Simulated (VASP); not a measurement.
# NbAs: zone-centre modes as displacements

NbAs in the tetragonal space group I4₁md, with a = 3.440 Å and c = 11.593 Å. Drawn are two of the zone-centre modes. The arrows give direction and relative size of each atom's displacement. Modes computed with PBEsol in VASP (10 × 10 × 10 k-points), at the computed lattice constants.

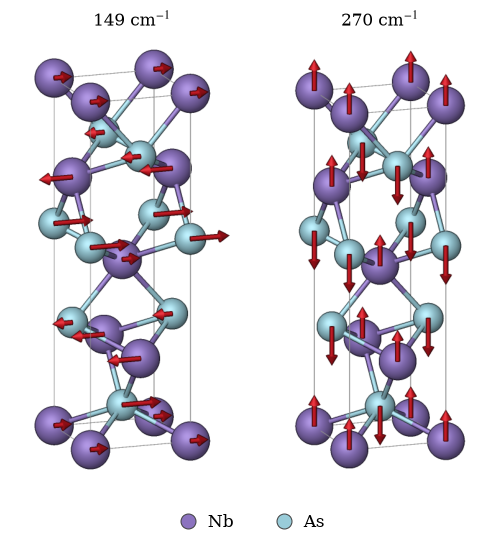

The mode at 149 cm⁻¹ is twofold, so the motion can also point elsewhere; in it As has 52 % of the kinetic energy. The mode at 270 cm⁻¹: As has 55 % of the kinetic energy.

Cost of the run (VASP, DFPT phonons, PBEsol, NbAs, 4 atoms, k-mesh 10×10×10, cutoff 450 eV): 9 min of wall time on 16 MPI ranks of AMD EPYC 7R43 (Zen 3), shared host.
